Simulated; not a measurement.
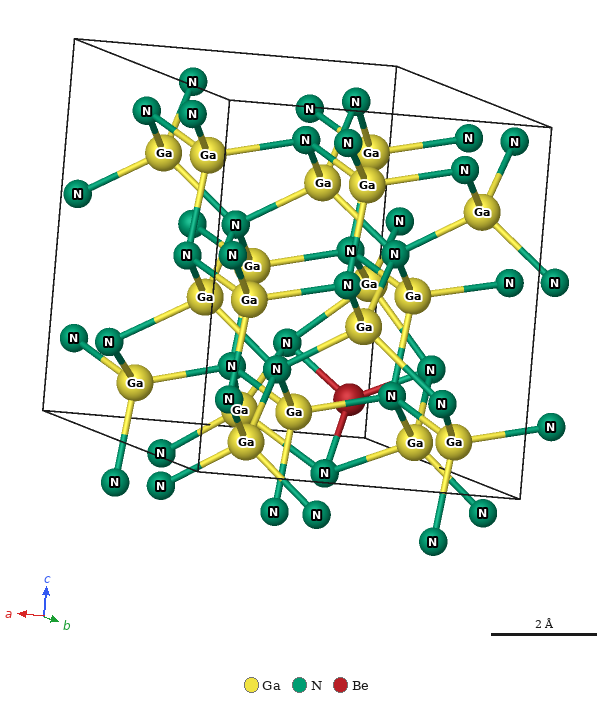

**Figure 1.** The structure as given in the input (ball-and-stick view of the cell of the calculation, seen at an oblique angle; bonded neighbours outside the cell are drawn too). Near neighbours in the crystal (not all of them lie inside the picture): Ga has 4 N at 1.89 to 2.14 Å; N has 4 Ga at 1.89 to 1.98 Å; N has 1 Be at 1.69 to 1.70 Å and 4 Ga at 2.03 to 2.14 Å; Be has 3 N at 1.69 to 1.70 Å.

Nudged elastic band, with input and output: BeGa₁₈N₁₈ (charge +2) (part 1 of 3)

The run: nudged elastic band of BeGa₁₈N₁₈ (defect cell, 37 atoms in the cell, total charge +2). Method and program: DFT PBE, scalar-relativistic, plane waves, PAW, no spin polarisation.

The structure derives from an entry of the Crystallography Open Database.

## Input file
```yaml
crystal:
  lattice:
    - [0.0, -5.5744824149, 5.2430304722]
    - [4.8276433843, 2.7872412075, 5.2430304722]
    - [-4.8276433843, 2.7872412075, 5.2430304722]
  atoms:
    - { symbol: Ga, position: [0.7762411626, 0.4429191536, 0.7762506607] }
    - { symbol: Ga, position: [0.4471965086, 0.4471954186, 0.1105242406] }
    - { symbol: Ga, position: [0.7762413365, 0.7762500168, 0.4429197734] }
    - { symbol: Ga, position: [0.1105231607, 0.4472021987, 0.4472024263] }
    - { symbol: Ga, position: [0.4429126737, 0.7762435304, 0.7762443932] }
    - { symbol: Ga, position: [0.7770064998, 0.1088557546, 0.1088565017] }
    - { symbol: Ga, position: [0.1088596584, 0.7769919068, 0.1088633651] }
    - { symbol: Ga, position: [0.4471967457, 0.11052381, 0.4471958515] }
    - { symbol: Ga, position: [0.1088597858, 0.1088626192, 0.7769904184] }
    - { symbol: Ga, position: [0.7219318233, 0.3898042282, 0.3898040238] }
    - { symbol: Ga, position: [0.3897967577, 0.389794428, 0.72193671] }
    - { symbol: Ga, position: [0.7224266077, 0.722422309, 0.0549559569] }
    - { symbol: Ga, position: [0.0530778096, 0.4199627695, 0.0530654281] }
    - { symbol: Ga, position: [0.3897978905, 0.7219354587, 0.3897953875] }
    - { symbol: Ga, position: [0.722426823, 0.054956003, 0.7224218265] }
    - { symbol: Ga, position: [0.0549580463, 0.7224289912, 0.7224283745] }
    - { symbol: Ga, position: [0.4199881084, 0.0530701626, 0.0530699744] }
    - { symbol: Ga, position: [0.0530776034, 0.0530652565, 0.4199601622] }
    - { symbol: "N", position: [0.5710376729, 0.2363985389, 0.5710318351] }
    - { symbol: "N", position: [0.2273335129, 0.2273199675, 0.9254730513] }
    - { symbol: "N", position: [0.5710377315, 0.571031974, 0.2363982646] }
    - { symbol: "N", position: [0.9254924186, 0.2273158085, 0.2273151657] }
    - { symbol: "N", position: [0.23640151, 0.5710364805, 0.5710364357] }
    - { symbol: "N", position: [0.5734879366, 0.8996294972, 0.8996293506] }
    - { symbol: "N", position: [0.8996338748, 0.5734788255, 0.8996331601] }
    - { symbol: "N", position: [0.2273328133, 0.9254751063, 0.2273186012] }
    - { symbol: "N", position: [0.8996341018, 0.89963349, 0.5734779512] }
    - { symbol: "N", position: [0.8482604953, 0.5128281806, 0.5128289269] }
    - { symbol: "N", position: [0.5128228512, 0.5128264879, 0.8482645723] }
    - { symbol: "N", position: [0.8475144048, 0.8475136694, 0.1807562462] }
    - { symbol: "N", position: [0.185060819, 0.5205674672, 0.1850643111] }
    - { symbol: "N", position: [0.512822735, 0.8482640928, 0.5128271465] }
    - { symbol: "N", position: [0.8475144197, 0.1807558285, 0.8475139437] }
    - { symbol: "N", position: [0.1807551023, 0.8475145225, 0.8475148692] }
    - { symbol: "N", position: [0.5205785034, 0.1850628554, 0.1850630522] }
    - { symbol: "N", position: [0.1850606434, 0.1850639099, 0.5205665249] }
    - { symbol: Be, position: [0.1137052488, 0.113697632, 0.1136955497] }
total_charge: 2
basis:
  ecutwfc: 420
  xc_grid: 2
kpoints:
  mp_grid: { grid: [2, 2, 2], shift: [0.5, 0.5, 0.5] }
hamiltonian:
  xc: pbe
scf:
  occupations: { method: gaussian, width: 0.02 }
output:
  forces: true
neb:
  images: 5
  f_tol: 0.05
  max_iterations: 70
  order_check: false
  final_atoms:
    - { symbol: Ga, position: [0.7771898273, 0.4472021987, 0.7805357597] }
    - { symbol: Ga, position: [0.4429078293, 0.4429191536, 0.1095839941] }
    - { symbol: Ga, position: [0.7755263251, 0.7769919068, 0.4421966984] }
    - { symbol: Ga, position: [0.1138631752, 0.4471954186, 0.4438575739] }
    - { symbol: Ga, position: [0.4429080032, 0.7762500168, 0.7762531067] }
    - { symbol: Ga, position: [0.7755264525, 0.1088626192, 0.1103237518] }
    - { symbol: Ga, position: [0.1095793403, 0.7762435304, 0.1095777265] }
    - { symbol: Ga, position: [0.4436731665, 0.1088557546, 0.442189835] }
    - { symbol: Ga, position: [0.1138634124, 0.11052381, 0.7805291848] }
    - { symbol: Ga, position: [0.7197444763, 0.4199627695, 0.3863987614] }
    - { symbol: Ga, position: [0.38859849, 0.3898042282, 0.7231373572] }
    - { symbol: Ga, position: [0.7216247129, 0.7224289912, 0.0557617079] }
    - { symbol: Ga, position: [0.0564634243, 0.389794428, 0.0552700434] }
    - { symbol: Ga, position: [0.3890932743, 0.722422309, 0.3882892902] }
    - { symbol: Ga, position: [0.7197442701, 0.0530652565, 0.7532934955] }
    - { symbol: Ga, position: [0.0564645572, 0.7219354587, 0.7231287208] }
    - { symbol: Ga, position: [0.3890934896, 0.054956003, 0.0557551599] }
    - { symbol: Ga, position: [0.0866547751, 0.0530701626, 0.3864033077] }
    - { symbol: "N", position: [0.5921590853, 0.2273158085, 0.560648499] }
    - { symbol: "N", position: [0.2377043395, 0.2363985389, 0.9043651684] }
    - { symbol: "N", position: [0.5663005415, 0.5734788255, 0.2329664934] }
    - { symbol: "N", position: [0.8940001796, 0.2273199675, 0.2588063846] }
    - { symbol: "N", position: [0.2377043982, 0.571031974, 0.5697315979] }
    - { symbol: "N", position: [0.5663007685, 0.89963349, 0.9068112846] }
    - { symbol: "N", position: [0.9030681767, 0.5710364805, 0.9043697691] }
    - { symbol: "N", position: [0.2401546033, 0.8996294972, 0.2329626839] }
    - { symbol: "N", position: [0.8939994799, 0.9254751063, 0.5606519345] }
    - { symbol: "N", position: [0.8517274856, 0.5205674672, 0.5183976444] }
    - { symbol: "N", position: [0.5149271619, 0.5128281806, 0.8461622602] }
    - { symbol: "N", position: [0.847421769, 0.8475145225, 0.1808482025] }
    - { symbol: "N", position: [0.1794895179, 0.5128264879, 0.1815979056] }
    - { symbol: "N", position: [0.5141810715, 0.8475136694, 0.5140895795] }
    - { symbol: "N", position: [0.8517273101, 0.1850639099, 0.8538998582] }
    - { symbol: "N", position: [0.1794894017, 0.8482640928, 0.8461604798] }
    - { symbol: "N", position: [0.5141810863, 0.1807558285, 0.180847277] }
    - { symbol: "N", position: [0.18724517, 0.1850628554, 0.5183963856] }
    - { symbol: Be, position: [-0.2196280845, 0.113697632, 0.4470288831] }
```

Hardware: 4 threads of Intel Xeon (Sapphire Rapids), 64 GiB of memory available, shared host.

Command:
```bash
dft run input.yaml --threads 4 --pin off --max-ram 10240MiB --backend cpu --events-out ev --progress --plain --runs-dir out
```

## Output
```
Warning: neb: disabling space-group detection — the band's intermediate images generally break the endpoint symmetry, so no spatial operation reduces the k-mesh or symmetrises the density, except that a semilocal band can use its path's symmetry ahead of convergence; time reversal is kept, so that k and −k are solved as one point where they differ and the mesh holds both, and exact exchange and, on two spinor components, a DFT+U term hold to it where the run has them: on two components no moment then forms, and a state that bears one, which a typed moment (crystal.atoms[].spin; refused beside efield: under a hybrid functional) reaches, can lie lower, under hf by electronvolts; crystal.symmetry.detect: false (a key that needs symmetry detection or time reversal refuses this as the deck is read) with time_reversal: false beside it drops time reversal too
Engine: dft, x86_64-unknown-linux-gnu
Pseudopotentials: kind: paw
Pseudopotential: Ga, paw, valence charge 13, recommended cutoff 420 eV (normal), Ga.paw
Pseudopotential: N, paw, valence charge 5, recommended cutoff 420 eV (normal), N.paw
Pseudopotential: Be, paw, valence charge 2, recommended cutoff 420 eV (normal), Be.paw
Functional definition: PBE
  parameter kappa = 0.804
  parameter beta = 0.06672455060314922
  exchange = pbe_x(kappa = kappa, mu = beta*pi^2/3)
  correlation = pbe_c(beta = beta)
parallel-image band execution: 2 concurrent image workers
NEB image 0
Crystal: 37 atoms, lattice volume = 423.295 Å³
Basis set: ecut = 420 eV, 8267 PW (Γ), exchange–correlation on 108×108×108 points (8 copies of the dense FFT grid, shifted against one another)
Bands: 199, of which v1, the nominal top of the filled ones, is band 162 counted from 1 (161 counted from 0)
Symmetry: 1 space group operations
k-points: 4 of 8 (time reversal used)
Non-local potential: Ga, projectors of the file, l = 0: 2, l = 1: 2, l = 2: 3, l = 3: 1
Non-local potential: N, projectors of the file, l = 0: 2, l = 1: 2, l = 2: 1
Non-local potential: Be, projectors of the file, l = 0: 2, l = 1: 2, l = 2: 1
PAW form: soft (Blöchl's): semilocal exchange-correlation on the pseudo side does not see the compensation charge
PAW one-centre angular grid: Ga, 590 points (default); XC on 64 Gauss nodes
PAW one-centre angular grid: N, 110 points (default); XC on 64 Gauss nodes
PAW one-centre angular grid: Be, 110 points (default); XC on 64 Gauss nodes
Initial density: superposition of atomic densities (neutral atoms scaled as one to the charged cell's electrons: chi_scale 0, normalization atom), corrected by the library's trained network
Initial wavefunctions: pseudopotential atomic-orbital guess
Functional: x = pbe(κ = 0.804, μ = 0.2195149727645171), c = pbe(β = 0.06672455060314922)
SCF iter   1: F=—  HF=-75136.392942 eV  |F-HF|=—  |Δ(HF+E_count)|=         —  Δρ=2.76e-2  dr2=1.95e0  ethr=1.77e-3  ⟨swp⟩=6.0  Hψ=2962  notcnv=0
preconditioner: auto → Resta (q_TF=auto, 2.609 Å⁻¹)  ε∞=4.7  [insulator: Δε(μ)=3.079 eV  Ē_g=16.873 eV  σ=0.020 eV  W_gap=1.00  n_scr=130 (ndim 8)  ℏωp=32.5 eV  f_vac=0.007  D(μ)=0.00/eV (n_scr^D=0)  ε∞_Penn≈4.7]
SCF iter   2: F=—  HF=-75135.667008 eV  |F-HF|=—  |Δ(HF+E_count)|=   7.26e-1  Δρ=8.89e-3  dr2=3.10e-1  ethr=6.01e-4  ⟨swp⟩=2.0  Hψ=1512  notcnv=0  defer=128
SCF iter   3: F=—  HF=-75135.513800 eV  |F-HF|=—  |Δ(HF+E_count)|=   1.53e-1  Δρ=4.01e-3  dr2=7.83e-2  ethr=9.58e-5  ⟨swp⟩=2.0  Hψ=1264  notcnv=0  defer=128
SCF iter   4: F=—  HF=-75135.496857 eV  |F-HF|=—  |Δ(HF+E_count)|=   1.69e-2  Δρ=1.46e-3  dr2=6.53e-3  ethr=2.42e-5  ⟨swp⟩=3.0  Hψ=1321  notcnv=0  defer=128
SCF iter   5: F=—  HF=-75135.501564 eV  |F-HF|=—  |Δ(HF+E_count)|=   4.71e-3  Δρ=1.97e-4  dr2=2.00e-4  ethr=2.02e-6  ⟨swp⟩=2.0  Hψ=1336  notcnv=0  defer=128
SCF iter   6: F=—  HF=-75135.501682 eV  |F-HF|=—  |Δ(HF+E_count)|=   1.18e-4  Δρ=9.63e-5  dr2=3.63e-5  ethr=6.16e-8  ⟨swp⟩=2.0  Hψ=1316  notcnv=0  defer=128
SCF iter   7: F=—  HF=-75135.501072 eV  |F-HF|=—  |Δ(HF+E_count)|=   6.10e-4  Δρ=4.67e-5  dr2=6.85e-6  ethr=1.12e-8  ⟨swp⟩=2.0  Hψ=1444  notcnv=0  defer=128
SCF iter   8: F=—  HF=-75135.501070 eV  |F-HF|=—  |Δ(HF+E_count)|=   2.11e-6  Δρ=1.09e-5  dr2=5.73e-7  ethr=2.11e-9  ⟨swp⟩=2.0  Hψ=1314  notcnv=0  defer=128
SCF iter   9: F=-75135.501071 eV  HF=-75135.501071 eV  |F-HF|=3.52e-8  |Δ(HF+E_count)|=   6.13e-7  Δρ=3.12e-6  dr2=5.85e-8  ethr=3.09e-11  ⟨swp⟩=4.0  Hψ=2742  notcnv=0
SCF 1 converged in 9 iterations: F = -75135.501071 eV  dr2 = 5.85e-8
  greatest PAW one-centre occupation: 0.996 electrons in one spin orbital (limit 2), on the Ga atom at site 16 (counted from 0), in its partial waves of l = 2
NSCF: frozen V_eff on 4 k-points
NEB image 6
SCF iter   1: F=—  HF=-75136.392975 eV  |F-HF|=—  |Δ(HF+E_count)|=         —  Δρ=2.76e-2  dr2=1.95e0  ethr=1.77e-3  ⟨swp⟩=6.0  Hψ=2899  notcnv=0  defer=15
SCF iter   2: F=—  HF=-75135.667017 eV  |F-HF|=—  |Δ(HF+E_count)|=   7.26e-1  Δρ=8.89e-3  dr2=3.10e-1  ethr=6.01e-4  ⟨swp⟩=2.0  Hψ=1512  notcnv=0  defer=128
SCF iter   3: F=—  HF=-75135.513802 eV  |F-HF|=—  |Δ(HF+E_count)|=   1.53e-1  Δρ=4.00e-3  dr2=7.83e-2  ethr=9.58e-5  ⟨swp⟩=2.0  Hψ=1264  notcnv=0  defer=128
SCF iter   4: F=—  HF=-75135.496854 eV  |F-HF|=—  |Δ(HF+E_count)|=   1.69e-2  Δρ=1.46e-3  dr2=6.53e-3  ethr=2.42e-5  ⟨swp⟩=3.0  Hψ=1321  notcnv=0  defer=128
SCF iter   5: F=—  HF=-75135.501554 eV  |F-HF|=—  |Δ(HF+E_count)|=   4.70e-3  Δρ=1.97e-4  dr2=2.00e-4  ethr=2.02e-6  ⟨swp⟩=2.0  Hψ=1336  notcnv=0  defer=128
SCF iter   6: F=—  HF=-75135.501683 eV  |F-HF|=—  |Δ(HF+E_count)|=   1.29e-4  Δρ=9.65e-5  dr2=3.63e-5  ethr=6.16e-8  ⟨swp⟩=2.0  Hψ=1316  notcnv=0  defer=128
SCF iter   7: F=—  HF=-75135.501072 eV  |F-HF|=—  |Δ(HF+E_count)|=   6.11e-4  Δρ=4.65e-5  dr2=6.81e-6  ethr=1.12e-8  ⟨swp⟩=2.0  Hψ=1444  notcnv=0  defer=128
SCF iter   8: F=—  HF=-75135.501070 eV  |F-HF|=—  |Δ(HF+E_count)|=   2.02e-6  Δρ=1.09e-5  dr2=5.72e-7  ethr=2.10e-9  ⟨swp⟩=2.0  Hψ=1314  notcnv=0  defer=128
SCF iter   9: F=-75135.501071 eV  HF=-75135.501071 eV  |F-HF|=3.51e-8  |Δ(HF+E_count)|=   6.11e-7  Δρ=3.11e-6  dr2=5.81e-8  ethr=3.09e-11  ⟨swp⟩=4.0  Hψ=2742  notcnv=0
SCF 2 converged in 9 iterations: F = -75135.501071 eV  dr2 = 5.81e-8
[... from here on the iterations of each SCF are left out, up to the last one ...]
NSCF: frozen V_eff on 4 k-points
NEB end point (image 0): max|allowed force component| = 6.115e-3 eV/Å (the criterion of neb.relax_end_points is 1.000e-2)
NEB end point (image 6): max|allowed force component| = 6.115e-3 eV/Å (the criterion of neb.relax_end_points is 1.000e-2)
NEB image 1
preconditioner: auto → Resta (q_TF=auto, 2.609 Å⁻¹)  ε∞=4.7  [insulator: Δε(μ)=2.981 eV  Ē_g=16.864 eV  σ=0.020 eV  W_gap=1.00  n_scr=130 (ndim 8)  ℏωp=32.5 eV  f_vac=0.007  D(μ)=0.00/eV (n_scr^D=0)  ε∞_Penn≈4.7]
SCF 3 converged in 9 iterations: F = -75132.750137 eV  dr2 = 8.64e-8
NEB image 2
preconditioner: auto → Resta (q_TF=auto, 2.609 Å⁻¹)  ε∞=4.7  [insulator: Δε(μ)=2.591 eV  Ē_g=16.864 eV  σ=0.020 eV  W_gap=1.00  n_scr=130 (ndim 8)  ℏωp=32.5 eV  f_vac=0.008  D(μ)=0.00/eV (n_scr^D=0)  ε∞_Penn≈4.7]
SCF 4 converged in 10 iterations: F = -75120.410814 eV  dr2 = 2.05e-8
NEB image 3
preconditioner: auto → Resta (q_TF=auto, 2.609 Å⁻¹)  ε∞=4.7  [insulator: Δε(μ)=2.252 eV  Ē_g=16.891 eV  σ=0.020 eV  W_gap=1.00  n_scr=130 (ndim 8)  ℏωp=32.5 eV  f_vac=0.008  D(μ)=0.00/eV (n_scr^D=0)  ε∞_Penn≈4.7]
SCF 5 converged in 10 iterations: F = -75107.752334 eV  dr2 = 5.14e-8
NEB image 4
SCF 6 converged in 10 iterations: F = -75120.414887 eV  dr2 = 2.04e-8
NEB image 5
SCF 7 converged in 9 iterations: F = -75132.751630 eV  dr2 = 8.52e-8
NEB iter   1: max|band force component| = 8.518e1 eV/Å  barrier→ = 27.7487 eV  barrier← = 27.7487 eV  Δτ_max = 0.2000 Å  (66 SCF iters)
NEB image 1
Initial density: handed on by an earlier stage of this run
Initial wavefunctions: those handed on with the density
preconditioner: auto → Resta (q_TF=auto, 2.609 Å⁻¹)  ε∞=5.0  [insulator: Δε(μ)=2.946 eV  Ē_g=16.310 eV  σ=0.020 eV  W_gap=1.00  n_scr=130 (ndim 8)  ℏωp=32.5 eV  f_vac=0.013  D(μ)=0.00/eV (n_scr^D=0)  ε∞_Penn≈5.0]
SCF 8 converged in 9 iterations: F = -75134.154147 eV  dr2 = 4.24e-8
NEB image 2
preconditioner: auto → Resta (q_TF=auto, 2.609 Å⁻¹)  ε∞=5.0  [insulator: Δε(μ)=2.823 eV  Ē_g=16.333 eV  σ=0.020 eV  W_gap=1.00  n_scr=130 (ndim 8)  ℏωp=32.5 eV  f_vac=0.014  D(μ)=0.00/eV (n_scr^D=0)  ε∞_Penn≈5.0]
SCF 9 converged in 10 iterations: F = -75130.626687 eV  dr2 = 6.65e-8
NEB image 3
preconditioner: auto → Resta (q_TF=auto, 2.609 Å⁻¹)  ε∞=4.9  [insulator: Δε(μ)=2.429 eV  Ē_g=16.354 eV  σ=0.020 eV  W_gap=1.00  n_scr=130 (ndim 8)  ℏωp=32.5 eV  f_vac=0.014  D(μ)=0.00/eV (n_scr^D=0)  ε∞_Penn≈4.9]
SCF 10 converged in 10 iterations: F = -75125.067500 eV  dr2 = 5.49e-8
NEB image 4
SCF 11 converged in 10 iterations: F = -75130.627381 eV  dr2 = 6.67e-8
NEB image 5
SCF 12 converged in 9 iterations: F = -75134.154491 eV  dr2 = 4.22e-8
NEB iter   2: max|band force component| = 2.079e1 eV/Å  barrier→ = 10.4336 eV  barrier← = 10.4336 eV  Δτ_max = 0.1670 Å  (48 SCF iters)
[... from here on the SCF iterations and repeated set-up lines of each step are left out, up to the last step ...]
NEB image 1
SCF 13 converged in 9 iterations: F = -75134.742084 eV  dr2 = 1.25e-8
NEB image 2
SCF 14 converged in 9 iterations: F = -75133.024309 eV  dr2 = 4.67e-8
NEB image 3
SCF 15 converged in 9 iterations: F = -75130.220141 eV  dr2 = 8.35e-8
NEB image 4
SCF 16 converged in 9 iterations: F = -75133.024504 eV  dr2 = 4.67e-8
NEB image 5
SCF 17 converged in 9 iterations: F = -75134.741956 eV  dr2 = 1.25e-8
NEB iter   3: max|band force component| = 1.174e1 eV/Å  barrier→ = 5.2809 eV  barrier← = 5.2809 eV  Δτ_max = 0.1964 Å  (45 SCF iters)
NEB image 1
SCF 18 converged in 8 iterations: F = -75134.836463 eV  dr2 = 7.42e-8
NEB image 2
SCF 19 converged in 9 iterations: F = -75134.265965 eV  dr2 = 3.15e-8
NEB image 3
SCF 20 converged in 9 iterations: F = -75133.039120 eV  dr2 = 6.25e-8
NEB image 4
SCF 21 converged in 9 iterations: F = -75134.265994 eV  dr2 = 3.15e-8
NEB image 5
SCF 22 converged in 8 iterations: F = -75134.836264 eV  dr2 = 7.43e-8
NEB iter   4: max|band force component| = 6.139e0 eV/Å  barrier→ = 2.4620 eV  barrier← = 2.4620 eV  Δτ_max = 0.1985 Å  (43 SCF iters)
NEB image 1
SCF 23 converged in 8 iterations: F = -75134.824224 eV  dr2 = 2.65e-8
NEB image 2
SCF 24 converged in 9 iterations: F = -75134.633060 eV  dr2 = 2.70e-8
NEB image 3
SCF 25 converged in 9 iterations: F = -75134.150781 eV  dr2 = 4.27e-8
NEB image 4
SCF 26 converged in 9 iterations: F = -75134.633213 eV  dr2 = 2.70e-8
NEB image 5
SCF 27 converged in 8 iterations: F = -75134.824064 eV  dr2 = 2.65e-8
NEB iter   5: max|band force component| = 2.850e0 eV/Å  barrier→ = 1.3503 eV  barrier← = 1.3503 eV  Δτ_max = 0.1580 Å  (43 SCF iters)
NEB image 1
SCF 28 converged in 8 iterations: F = -75134.829405 eV  dr2 = 1.26e-8
NEB image 2
SCF 29 converged in 8 iterations: F = -75134.787692 eV  dr2 = 8.00e-8
NEB image 3
SCF 30 converged in 9 iterations: F = -75134.437887 eV  dr2 = 1.36e-8
NEB image 4
SCF 31 converged in 8 iterations: F = -75134.787756 eV  dr2 = 8.01e-8
NEB image 5
SCF 32 converged in 8 iterations: F = -75134.829302 eV  dr2 = 1.26e-8
NEB iter   6: max|band force component| = 1.482e0 eV/Å  barrier→ = 1.0632 eV  barrier← = 1.0632 eV  Δτ_max = 0.1318 Å  (41 SCF iters)
NEB image 1
SCF 33 converged in 8 iterations: F = -75134.835036 eV  dr2 = 3.06e-8
NEB image 2
SCF 34 converged in 9 iterations: F = -75134.900998 eV  dr2 = 1.89e-8
NEB image 3
SCF 35 converged in 8 iterations: F = -75134.533352 eV  dr2 = 4.24e-8
NEB image 4
SCF 36 converged in 9 iterations: F = -75134.901064 eV  dr2 = 1.89e-8
NEB image 5
SCF 37 converged in 8 iterations: F = -75134.834971 eV  dr2 = 3.07e-8
NEB iter   7: max|band force component| = 1.194e0 eV/Å  barrier→ = 0.9677 eV  barrier← = 0.9677 eV  Δτ_max = 0.1996 Å  (42 SCF iters)
NEB image 1
SCF 38 converged in 7 iterations: F = -75134.848640 eV  dr2 = 3.39e-8
NEB image 2
SCF 39 converged in 9 iterations: F = -75134.958478 eV  dr2 = 1.28e-8
NEB image 3
SCF 40 converged in 9 iterations: F = -75134.224442 eV  dr2 = 5.21e-8
NEB image 4
SCF 41 converged in 9 iterations: F = -75134.958470 eV  dr2 = 1.28e-8
NEB image 5
SCF 42 converged in 7 iterations: F = -75134.848557 eV  dr2 = 3.40e-8
```

The PBE path search behind this (37 atoms in its input) took 16 min on 4 threads of Intel Xeon Platinum 8488C (Sapphire Rapids). The machine was shared with other jobs. The program was a development build.
